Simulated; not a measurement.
# AlP (triplet): PBE, r2SCAN, PBE0, B3LYP, wB97M-V, B2PLYP over vertical spin and charge gaps, cc-pVDZ

How well do these functionals follow the top wave-function level for AlP (triplet) over vertical spin and charge gaps?

The runs use an electronic-structure code, Gaussian basis; cc-pVDZ, all electrons in the functionals, frozen cores in the correlation of double hybrids and RPA.

To be run: PBE, r2SCAN, PBE0, B3LYP, wB97M-V, B2PLYP, at charge 0, triplet; charge 0, singlet; charge 0, quintet; charge 1, doublet; charge 1, quartet.

14 further runs of the same task are left out: 8 for a known fault of the program, 6 set aside as unsound or not needed.

### 1 What is computed

The geometry is a PBE0/def2-TZVP stationary point (not a proven minimum).

2 atoms, charge 0, spin multiplicity 3.

Atoms are counted from 1 here; the program's logs count them from 0.

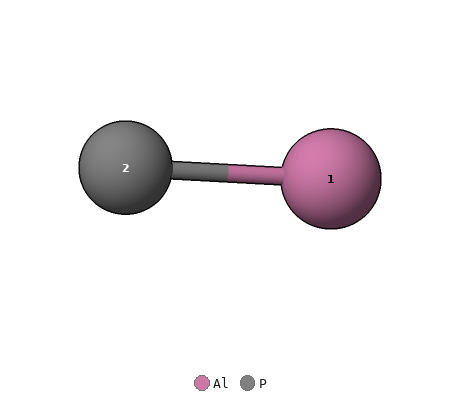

The structure; aluminium pink, phosphorus grey; atoms are numbered from 1 in the order of the file.

No dispersion term is added; wB97M-V holds VV10 nonlocal correlation. B3LYP takes the VWN-RPA correlation.

The geometry shown and the zero of energy belong to the point charge 0, triplet. The yardstick, FCI, and other wave-function levels (R restricted, U unrestricted, valence and pair active spaces) come from earlier runs.

### 2 PBE, charge 0, triplet

Input file in.yaml:

```yaml
crystal:
  periodic: [false, false, false]
  atoms:
    - {symbol: Al, position_ang: [0.000000, 0.000000, 0.000000]}
    - {symbol: P, position_ang: [0.000000, 0.000000, 2.208000]}
basis:
  gaussian: {orbitals: cc-pVDZ}
magnetization: {spin_polarized: true, initial_magnetization: 2}
hamiltonian: {xc: {name: PBE}}
output: {orbitals: {seedname: orbitals}}
```

Launch:

```sh
$ dft run in.yaml --threads 1 --pin off --events-out ev --progress --plain --max-ram 4096MiB --backend cpu
```

Standard output, cut to the lines that bear on the results:

```text
Functional definition: PBE
  name "PBE"
  cite "Perdew, Burke & Ernzerhof, Phys. Rev. Lett. 77, 3865 (1996) doi:10.1103/PhysRevLett.77.3865"
  parent pbe
[...]
374 factors; integrals over basis functions are off by at most 7.1e-4 eV
[...]
mean field -15875.36026690 eV, -583.4087291028 hartree, gradient 2.2e-6 eV, S^2 2.005997; 7 other end points of the search recorded, 0 dependent functions left out
reference -15875.36029437 eV, -583.4087301123 hartree; 15, 13 occupied and 21, 23 virtual orbitals, 374 factors
Total energy: -15875.36029437 eV, -583.4087301123 hartree
```

Run time: 1.4 s. Hardware: 1 thread of AMD EPYC 7R13, shared host; peak memory 0.27 GiB.

From the report: ⟨S²⟩ of the determinant 2.006 (pure triplet: 2.00).

### 3 PBE, charge 0, singlet

in.yaml, as its differences from that of step 2:

```diff
@@ -7,3 +7,3 @@
   gaussian: {orbitals: cc-pVDZ}
-magnetization: {spin_polarized: true, initial_magnetization: 2}
+magnetization: {spin_polarized: true, initial_magnetization: 0}
 hamiltonian: {xc: {name: PBE}}
```

Same command.

Standard output, cut to the lines that bear on the results:

```text
Functional definition: PBE
  name "PBE"
  cite "Perdew, Burke & Ernzerhof, Phys. Rev. Lett. 77, 3865 (1996) doi:10.1103/PhysRevLett.77.3865"
  parent pbe
[...]
374 factors; integrals over basis functions are off by at most 7.1e-4 eV
[...]
mean field -15875.21179772 eV, -583.4032729613 hartree, gradient 4.1e-6 eV, S^2 1.013698; 16 other end points of the search recorded, 0 dependent functions left out
reference -15875.21182485 eV, -583.4032739581 hartree; 14, 14 occupied and 22, 22 virtual orbitals, 374 factors
Total energy: -15875.21182485 eV, -583.4032739581 hartree
```

Run time: 6 s. Hardware: 1 thread of AMD EPYC 7R13, shared host; peak memory 0.27 GiB.

From the report: ⟨S²⟩ of the determinant 1.014 (pure singlet: 0.00). The determinant is far from a pure spin state, so its energy mixes those of several spin states (harmless only where they are near-degenerate, as at dissociation).

From charge 0, triplet: +3.4 kcal/mol.

### 4 PBE, charge 0, quintet

in.yaml, as its differences from that of step 3:

```diff
@@ -7,3 +7,3 @@
   gaussian: {orbitals: cc-pVDZ}
-magnetization: {spin_polarized: true, initial_magnetization: 0}
+magnetization: {spin_polarized: true, initial_magnetization: 4}
 hamiltonian: {xc: {name: PBE}}
```

Launched as before.

Standard output, cut to the lines that bear on the results:

```text
Functional definition: PBE
  name "PBE"
  cite "Perdew, Burke & Ernzerhof, Phys. Rev. Lett. 77, 3865 (1996) doi:10.1103/PhysRevLett.77.3865"
  parent pbe
[...]
374 factors; integrals over basis functions are off by at most 7.1e-4 eV
[...]
mean field -15873.09965049 eV, -583.3256529823 hartree, gradient 3.7e-5 eV, S^2 6.003167; 1 other end points of the search recorded, 0 dependent functions left out
reference -15873.09968137 eV, -583.3256541170 hartree; 16, 12 occupied and 20, 24 virtual orbitals, 374 factors
Total energy: -15873.09968137 eV, -583.3256541170 hartree
```

It took 0.79 s on 1 thread of AMD EPYC 7R13, shared host; peak memory 0.27 GiB.

From the report: ⟨S²⟩ of the determinant 6.003 (pure quintet: 6.00).

From charge 0, triplet: +52.1 kcal/mol.

### 5 PBE, charge 1, doublet

in.yaml, as its differences from that of step 4:

```diff
@@ -7,3 +7,4 @@
   gaussian: {orbitals: cc-pVDZ}
-magnetization: {spin_polarized: true, initial_magnetization: 4}
+total_charge: 1
+magnetization: {spin_polarized: true, initial_magnetization: 1}
 hamiltonian: {xc: {name: PBE}}
```

The command is unchanged.

Standard output, cut to the lines that bear on the results:

```text
Functional definition: PBE
  name "PBE"
  cite "Perdew, Burke & Ernzerhof, Phys. Rev. Lett. 77, 3865 (1996) doi:10.1103/PhysRevLett.77.3865"
  parent pbe
[...]
374 factors; integrals over basis functions are off by at most 7.1e-4 eV
[...]
mean field -15867.24687734 eV, -583.1105675360 hartree, gradient 4.6e-6 eV, S^2 1.760627; 9 other end points of the search recorded, 0 dependent functions left out
reference -15867.24690835 eV, -583.1105686756 hartree; 14, 13 occupied and 22, 23 virtual orbitals, 374 factors
Total energy: -15867.24690835 eV, -583.1105686756 hartree
```

Wall time 3.5 s (1 thread of AMD EPYC 7R13, shared host); peak memory 0.27 GiB.

From the report: ⟨S²⟩ of the determinant 1.761 (pure doublet: 0.75). The determinant is far from a pure spin state, so its energy mixes those of several spin states (harmless only where they are near-degenerate, as at dissociation).

From charge 0, triplet: +187.1 kcal/mol.

### 6 PBE, charge 1, quartet

in.yaml, as its differences from that of step 5:

```diff
@@ -8,3 +8,3 @@
 total_charge: 1
-magnetization: {spin_polarized: true, initial_magnetization: 1}
+magnetization: {spin_polarized: true, initial_magnetization: 3}
 hamiltonian: {xc: {name: PBE}}
```

Same command.

Standard output, cut to the lines that bear on the results:

```text
Functional definition: PBE
  name "PBE"
  cite "Perdew, Burke & Ernzerhof, Phys. Rev. Lett. 77, 3865 (1996) doi:10.1103/PhysRevLett.77.3865"
  parent pbe
[...]
374 factors; integrals over basis functions are off by at most 7.1e-4 eV
[...]
mean field -15867.51991462 eV, -583.1206014712 hartree, gradient 4.6e-6 eV, S^2 3.753255; 0 other end points of the search recorded, 0 dependent functions left out
reference -15867.51994739 eV, -583.1206026754 hartree; 15, 12 occupied and 21, 24 virtual orbitals, 374 factors
Total energy: -15867.51994739 eV, -583.1206026754 hartree
```

Wall time 0.6 s (1 thread of AMD EPYC 7R13, shared host); peak memory 0.27 GiB.

From the report: ⟨S²⟩ of the determinant 3.753 (pure quartet: 3.75).

From charge 0, triplet: +180.8 kcal/mol.

### 7 r2SCAN, charge 0, triplet

Input file in.yaml:

```yaml
crystal:
  periodic: [false, false, false]
  atoms:
    - {symbol: Al, position_ang: [0.000000, 0.000000, 0.000000]}
    - {symbol: P, position_ang: [0.000000, 0.000000, 2.208000]}
basis:
  gaussian: {orbitals: cc-pVDZ}
magnetization: {spin_polarized: true, initial_magnetization: 2}
hamiltonian: {xc: {name: r2SCAN}}
output: {forces: true}
```

Launched as before.

Standard output, cut to the lines that bear on the results:

```text
Functional definition: r2SCAN
  name "r2SCAN"
  cite "Furness, Kaplan, Ning, Perdew & Sun, J. Phys. Chem. Lett. 11, 8208 (2020) doi:10.1021/acs.jpclett.0c02405"
  cite "Furness, Kaplan, Ning, Perdew & Sun, J. Phys. Chem. Lett. 11, 9248 (2020) doi:10.1021/acs.jpclett.0c03077"
  parent r2scan
[...]
374 factors; integrals over basis functions are off by at most 7.1e-4 eV
[...]
mean field -15881.80019198 eV, -583.6453919846 hartree, gradient 1.2e-5 eV, S^2 2.015797; 8 other end points of the search recorded, 0 dependent functions left out
[...]
reference -15881.80020256 eV, -583.6453923734 hartree; 15, 13 occupied and 21, 23 virtual orbitals, 374 factors
Total energy: -15881.80020256 eV, -583.6453923734 hartree
Atom 0 at     0.000000     0.000000     0.000000 Å, force     0.000000    -0.000000    -0.200680 eV/Å
Atom 1 at     0.000000     0.000000     2.208000 Å, force     0.000000     0.000000     0.200680 eV/Å
Dipole moment:    -0.000000     0.000000    -0.494137 e Å
```

It took 3.7 s on 1 thread of AMD EPYC 7R13, shared host; peak memory 0.27 GiB.

From the report: ⟨S²⟩ of the determinant 2.016 (pure triplet: 2.00).

### 8 r2SCAN, charge 0, singlet

in.yaml, as its differences from that of step 7:

```diff
@@ -7,4 +7,3 @@
   gaussian: {orbitals: cc-pVDZ}
-magnetization: {spin_polarized: true, initial_magnetization: 2}
+magnetization: {spin_polarized: true, initial_magnetization: 0}
 hamiltonian: {xc: {name: r2SCAN}}
-output: {forces: true}
```

The command is unchanged.

Standard output, cut to the lines that bear on the results:

```text
Functional definition: r2SCAN
  name "r2SCAN"
  cite "Furness, Kaplan, Ning, Perdew & Sun, J. Phys. Chem. Lett. 11, 8208 (2020) doi:10.1021/acs.jpclett.0c02405"
  cite "Furness, Kaplan, Ning, Perdew & Sun, J. Phys. Chem. Lett. 11, 9248 (2020) doi:10.1021/acs.jpclett.0c03077"
  parent r2scan
[...]
374 factors; integrals over basis functions are off by at most 7.1e-4 eV
[...]
mean field -15881.68317188 eV, -583.6410915751 hartree, gradient 1.9e-6 eV, S^2 1.025229; 18 other end points of the search recorded, 0 dependent functions left out
reference -15881.68318246 eV, -583.6410919639 hartree; 14, 14 occupied and 22, 22 virtual orbitals, 374 factors
Total energy: -15881.68318246 eV, -583.6410919639 hartree
```

Wall time 15 s (1 thread of AMD EPYC 7R13, shared host); peak memory 0.27 GiB.

From the report: ⟨S²⟩ of the determinant 1.025 (pure singlet: 0.00). The determinant is far from a pure spin state, so its energy mixes those of several spin states (harmless only where they are near-degenerate, as at dissociation).

From charge 0, triplet: +2.7 kcal/mol.

### 9 r2SCAN, charge 0, quintet

in.yaml, as its differences from that of step 8:

```diff
@@ -7,3 +7,4 @@
   gaussian: {orbitals: cc-pVDZ}
-magnetization: {spin_polarized: true, initial_magnetization: 0}
+magnetization: {spin_polarized: true, initial_magnetization: 4}
 hamiltonian: {xc: {name: r2SCAN}}
+output: {forces: true}
```

The command is unchanged.

Standard output, cut to the lines that bear on the results:

```text
Functional definition: r2SCAN
  name "r2SCAN"
  cite "Furness, Kaplan, Ning, Perdew & Sun, J. Phys. Chem. Lett. 11, 8208 (2020) doi:10.1021/acs.jpclett.0c02405"
  cite "Furness, Kaplan, Ning, Perdew & Sun, J. Phys. Chem. Lett. 11, 9248 (2020) doi:10.1021/acs.jpclett.0c03077"
  parent r2scan
[...]
374 factors; integrals over basis functions are off by at most 7.1e-4 eV
[...]
mean field -15879.68518504 eV, -583.5676669132 hartree, gradient 1.7e-5 eV, S^2 6.007258; 1 other end points of the search recorded, 0 dependent functions left out
[...]
reference -15879.68519604 eV, -583.5676673172 hartree; 16, 12 occupied and 20, 24 virtual orbitals, 374 factors
Total energy: -15879.68519604 eV, -583.5676673172 hartree
Atom 0 at     0.000000     0.000000     0.000000 Å, force     0.000000    -0.000000    -2.997327 eV/Å
Atom 1 at     0.000000     0.000000     2.208000 Å, force    -0.000000     0.000000     2.997327 eV/Å
Dipole moment:    -0.000000     0.000000     0.022803 e Å
```

Wall time 2 s (1 thread of AMD EPYC 7R13, shared host); peak memory 0.27 GiB.

From the report: ⟨S²⟩ of the determinant 6.007 (pure quintet: 6.00).

From charge 0, triplet: +48.8 kcal/mol.

### 10 r2SCAN, charge 1, doublet

in.yaml, as its differences from that of step 9:

```diff
@@ -7,3 +7,4 @@
   gaussian: {orbitals: cc-pVDZ}
-magnetization: {spin_polarized: true, initial_magnetization: 4}
+total_charge: 1
+magnetization: {spin_polarized: true, initial_magnetization: 1}
 hamiltonian: {xc: {name: r2SCAN}}
```

The command is unchanged.

Standard output, cut to the lines that bear on the results:

```text
Functional definition: r2SCAN
  name "r2SCAN"
  cite "Furness, Kaplan, Ning, Perdew & Sun, J. Phys. Chem. Lett. 11, 8208 (2020) doi:10.1021/acs.jpclett.0c02405"
  cite "Furness, Kaplan, Ning, Perdew & Sun, J. Phys. Chem. Lett. 11, 9248 (2020) doi:10.1021/acs.jpclett.0c03077"
  parent r2scan
[...]
374 factors; integrals over basis functions are off by at most 7.1e-4 eV
[...]
mean field -15873.73132980 eV, -583.3488667685 hartree, gradient 1.3e-5 eV, S^2 1.771570; 7 other end points of the search recorded, 0 dependent functions left out
[...]
reference -15873.73134190 eV, -583.3488672132 hartree; 14, 13 occupied and 22, 23 virtual orbitals, 374 factors
Total energy: -15873.73134190 eV, -583.3488672132 hartree
Atom 0 at     0.000000     0.000000     0.000000 Å, force     0.000000     0.000000    -1.931968 eV/Å
Atom 1 at     0.000000     0.000000     2.208000 Å, force     0.000000    -0.000000     1.931968 eV/Å
Dipole moment:    -0.000000     0.000000    -0.651946 e Å
```

Run time: 6 s. Hardware: 1 thread of AMD EPYC 7R13, shared host; peak memory 0.27 GiB.

From the report: ⟨S²⟩ of the determinant 1.772 (pure doublet: 0.75). The determinant is far from a pure spin state, so its energy mixes those of several spin states (harmless only where they are near-degenerate, as at dissociation).

From charge 0, triplet: +186.1 kcal/mol.

### 11 r2SCAN, charge 1, quartet

in.yaml, as its differences from that of step 10:

```diff
@@ -8,4 +8,3 @@
 total_charge: 1
-magnetization: {spin_polarized: true, initial_magnetization: 1}
+magnetization: {spin_polarized: true, initial_magnetization: 3}
 hamiltonian: {xc: {name: r2SCAN}}
-output: {forces: true}
```

Launched as before.

Standard output, cut to the lines that bear on the results:

```text
Functional definition: r2SCAN
  name "r2SCAN"
  cite "Furness, Kaplan, Ning, Perdew & Sun, J. Phys. Chem. Lett. 11, 8208 (2020) doi:10.1021/acs.jpclett.0c02405"
  cite "Furness, Kaplan, Ning, Perdew & Sun, J. Phys. Chem. Lett. 11, 9248 (2020) doi:10.1021/acs.jpclett.0c03077"
  parent r2scan
[...]
374 factors; integrals over basis functions are off by at most 7.1e-4 eV
[...]
mean field -15873.97312847 eV, -583.3577527058 hartree, gradient 7.7e-5 eV, S^2 3.758140; 0 other end points of the search recorded, 0 dependent functions left out
reference -15873.97314007 eV, -583.3577531323 hartree; 15, 12 occupied and 21, 24 virtual orbitals, 374 factors
Total energy: -15873.97314007 eV, -583.3577531323 hartree
```

Wall time 1.4 s (1 thread of AMD EPYC 7R13, shared host); peak memory 0.27 GiB.

From the report: ⟨S²⟩ of the determinant 3.758 (pure quartet: 3.75).

From charge 0, triplet: +180.5 kcal/mol.

### 12 PBE0, charge 0, triplet

Input file in.yaml:

```yaml
crystal:
  periodic: [false, false, false]
  atoms:
    - {symbol: Al, position_ang: [0.000000, 0.000000, 0.000000]}
    - {symbol: P, position_ang: [0.000000, 0.000000, 2.208000]}
basis:
  gaussian: {orbitals: cc-pVDZ}
magnetization: {spin_polarized: true, initial_magnetization: 2}
hamiltonian: {xc: {name: PBE0}}
output: {forces: true, orbitals: {seedname: orbitals}}
```

Same command.

Standard output, cut to the lines that bear on the results:

```text
Functional definition: PBE0
  name "PBE0"
  cite "Adamo & Barone, J. Chem. Phys. 110, 6158 (1999) doi:10.1063/1.478522"
  cite "Perdew, Burke & Ernzerhof, Phys. Rev. Lett. 77, 3865 (1996) doi:10.1103/PhysRevLett.77.3865"
  parent pbe
[...]
374 factors; integrals over basis functions are off by at most 7.1e-4 eV
[...]
mean field -15876.69232555 eV, -583.4576813552 hartree, gradient 4.9e-6 eV, S^2 2.012183; 1 other end points of the search recorded, 0 dependent functions left out
[...]
reference -15876.69234611 eV, -583.4576821108 hartree; 15, 13 occupied and 21, 23 virtual orbitals, 374 factors
Total energy: -15876.69234611 eV, -583.4576821108 hartree
Atom 0 at     0.000000     0.000000     0.000000 Å, force    -0.000000     0.000000    -0.247995 eV/Å
Atom 1 at     0.000000     0.000000     2.208000 Å, force    -0.000000    -0.000000     0.247995 eV/Å
Dipole moment:    -0.000000     0.000000    -0.485193 e Å
```

It took 1.3 s on 1 thread of AMD EPYC 7R13, shared host; peak memory 0.27 GiB.

From the report: ⟨S²⟩ of the determinant 2.012 (pure triplet: 2.00).

The fields below are evaluated on a grid from the run's orbitals.

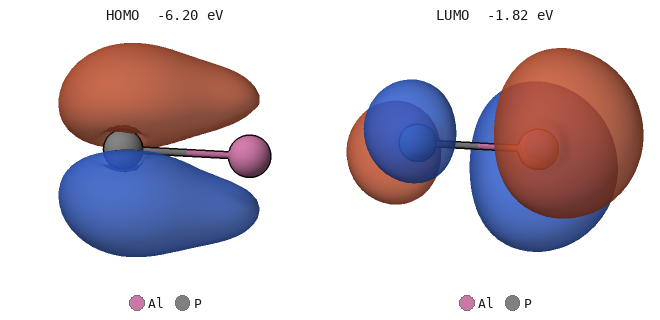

PBE0/cc-pVDZ orbitals (alpha spin) near the gap, drawn at the value that encloses 70 % of each; the two colours are the two signs.

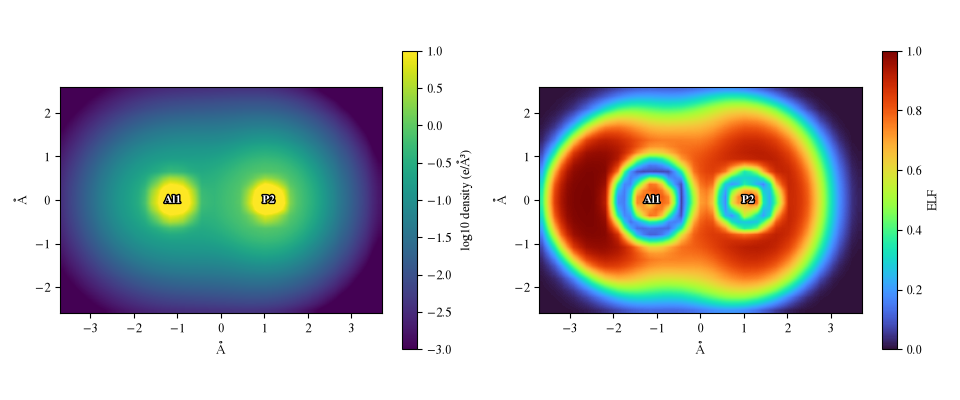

Density (left) and ELF (right) in a plane through or near 2 of the atoms.

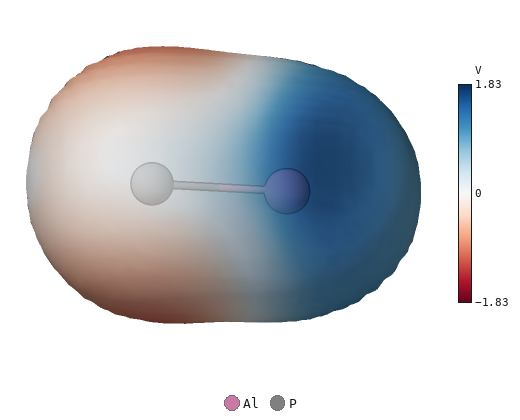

Electrostatic potential on the surface of density 0.002 e/bohr³; red is low, blue high. It runs from -1.01 V near P2 to 1.83 V near Al1.

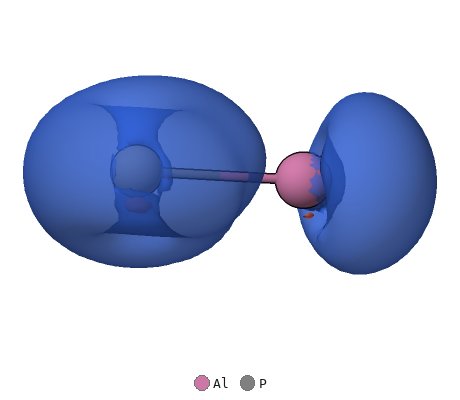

Spin density at ±0.03 e/Å³ (alpha excess blue, beta excess red).

### 13 PBE0, charge 0, singlet

Input file in.yaml:

```yaml
crystal:
  periodic: [false, false, false]
  atoms:
    - {symbol: Al, position_ang: [0.000000, 0.000000, 0.000000]}
    - {symbol: P, position_ang: [0.000000, 0.000000, 2.208000]}
basis:
  gaussian: {orbitals: cc-pVDZ}
magnetization: {spin_polarized: true, initial_magnetization: 0}
hamiltonian: {xc: {name: PBE0}}
output: {orbitals: {seedname: orbitals}}
```

Launched as before.

Standard output, cut to the lines that bear on the results:

```text
Functional definition: PBE0
  name "PBE0"
  cite "Adamo & Barone, J. Chem. Phys. 110, 6158 (1999) doi:10.1063/1.478522"
  cite "Perdew, Burke & Ernzerhof, Phys. Rev. Lett. 77, 3865 (1996) doi:10.1103/PhysRevLett.77.3865"
  parent pbe
[...]
374 factors; integrals over basis functions are off by at most 7.1e-4 eV
[...]
mean field -15876.54874604 eV, -583.4524049059 hartree, gradient 1.3e-5 eV, S^2 1.020237; 16 other end points of the search recorded, 0 dependent functions left out
reference -15876.54876642 eV, -583.4524056546 hartree; 14, 14 occupied and 22, 22 virtual orbitals, 374 factors
Total energy: -15876.54876642 eV, -583.4524056546 hartree
```

It took 6.5 s on 1 thread of AMD EPYC 7R13, shared host; peak memory 0.27 GiB.

From the report: ⟨S²⟩ of the determinant 1.020 (pure singlet: 0.00). The determinant is far from a pure spin state, so its energy mixes those of several spin states (harmless only where they are near-degenerate, as at dissociation).

From charge 0, triplet: +3.3 kcal/mol.

Orbitals, density, ELF and potential are computed afterwards from the orbital file.

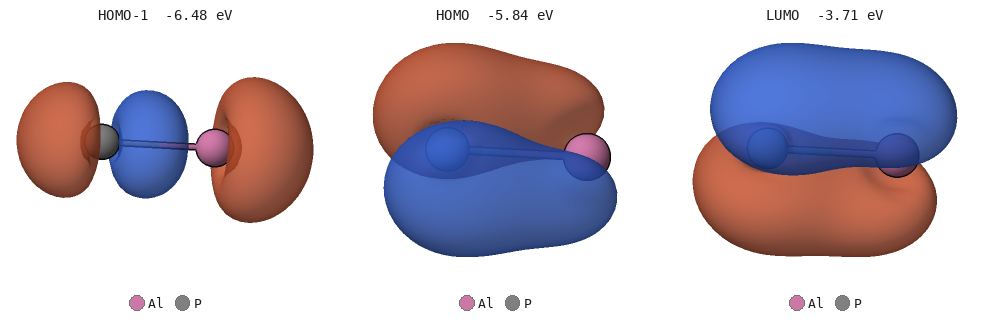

Frontier orbitals at PBE0/cc-pVDZ (alpha spin); each surface holds 70 % of the orbital's density, blue and red mark the sign.

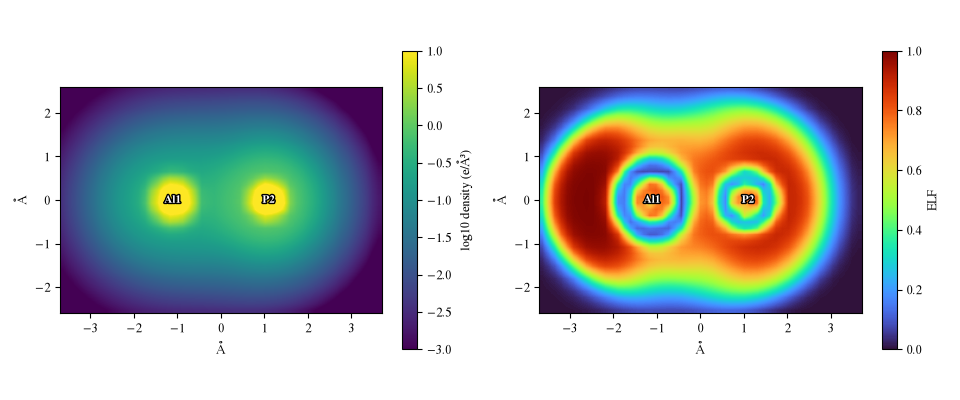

Density (left) and ELF (right) in a plane through or near 2 of the atoms.

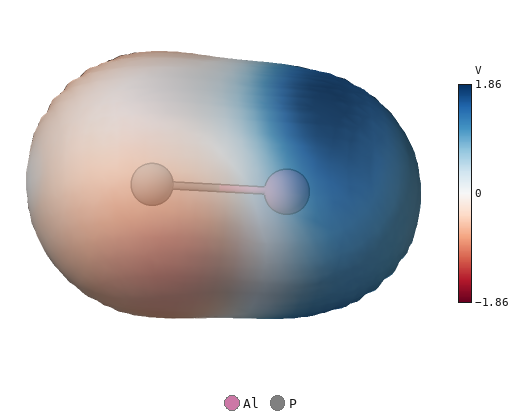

Electrostatic potential on the surface of density 0.002 e/bohr³; red is low, blue high. It runs from -1.02 V near P2 to 1.86 V near Al1.

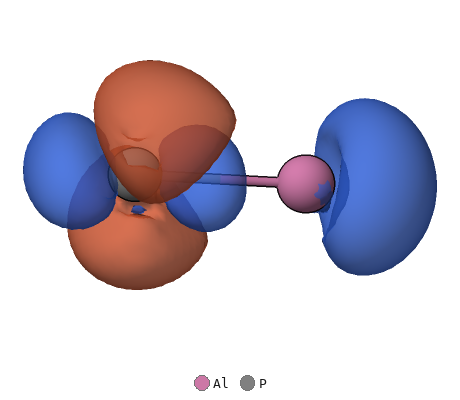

Spin density at ±0.04 e/Å³ (alpha excess blue, beta excess red).

### 14 PBE0, charge 0, quintet

Input file in.yaml:

```yaml
crystal:
  periodic: [false, false, false]
  atoms:
    - {symbol: Al, position_ang: [0.000000, 0.000000, 0.000000]}
    - {symbol: P, position_ang: [0.000000, 0.000000, 2.208000]}
basis:
  gaussian: {orbitals: cc-pVDZ}
magnetization: {spin_polarized: true, initial_magnetization: 4}
hamiltonian: {xc: {name: PBE0}}
output: {forces: true, orbitals: {seedname: orbitals}}
```

Launched as before.

Standard output, cut to the lines that bear on the results:

```text
Functional definition: PBE0
  name "PBE0"
  cite "Adamo & Barone, J. Chem. Phys. 110, 6158 (1999) doi:10.1063/1.478522"
  cite "Perdew, Burke & Ernzerhof, Phys. Rev. Lett. 77, 3865 (1996) doi:10.1103/PhysRevLett.77.3865"
  parent pbe
[...]
374 factors; integrals over basis functions are off by at most 7.1e-4 eV
[...]
mean field -15874.59729061 eV, -583.3806902415 hartree, gradient 1.3e-5 eV, S^2 6.005082; 1 other end points of the search recorded, 0 dependent functions left out
[...]
reference -15874.59731386 eV, -583.3806910960 hartree; 16, 12 occupied and 20, 24 virtual orbitals, 374 factors
Total energy: -15874.59731386 eV, -583.3806910960 hartree
Atom 0 at     0.000000     0.000000     0.000000 Å, force     0.000000    -0.000000    -2.942284 eV/Å
Atom 1 at     0.000000     0.000000     2.208000 Å, force     0.000000    -0.000000     2.942284 eV/Å
Dipole moment:    -0.000000     0.000000     0.043388 e Å
```

It took 1.1 s on 1 thread of AMD EPYC 7R13, shared host; peak memory 0.27 GiB.

From the report: ⟨S²⟩ of the determinant 6.005 (pure quintet: 6.00).

From charge 0, triplet: +48.3 kcal/mol.

(Part 1 of 3 ends here.)
